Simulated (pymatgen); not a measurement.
# In₂S₃O₁₂ in two crystal structures

In₂S₃O₁₂ is shown here in two structures: trigonal R3̄ with a = 8.448 Å and c = 23.264 Å, and trigonal R3̄c with a = 8.942 Å and c = 22.923 Å; both cells were computed by DFT. Both patterns are computed, not measured: kinematic X-ray intensities for Mo Kα₁ radiation (0.7093 Å) from 1° to 17°, with B factors of 1.0 to 1.9 Å² and neutral spherical atoms. Lines under 1 % of the strongest are left out.

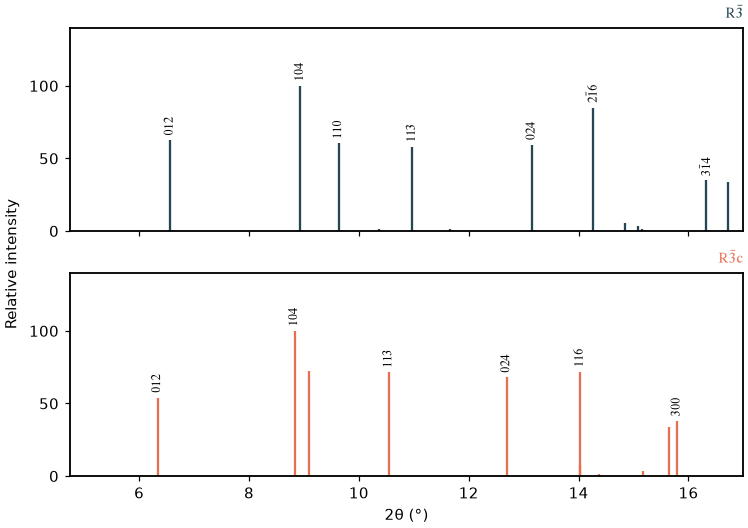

A line at 16.72° (34 %) points to R3̄: R3̄c has none within 0.6° of it. The R3̄ form takes 14.1 Å³ an atom, the R3̄c form 15.6 Å³. The simulation doesn't tell which of the two is stable.

Measured cost of the runs behind these results (pymatgen, X-ray powder pattern, In2S3O12): 2 runs, 1.3 s each, on 1 thread of Arm Neoverse V2, shared host.
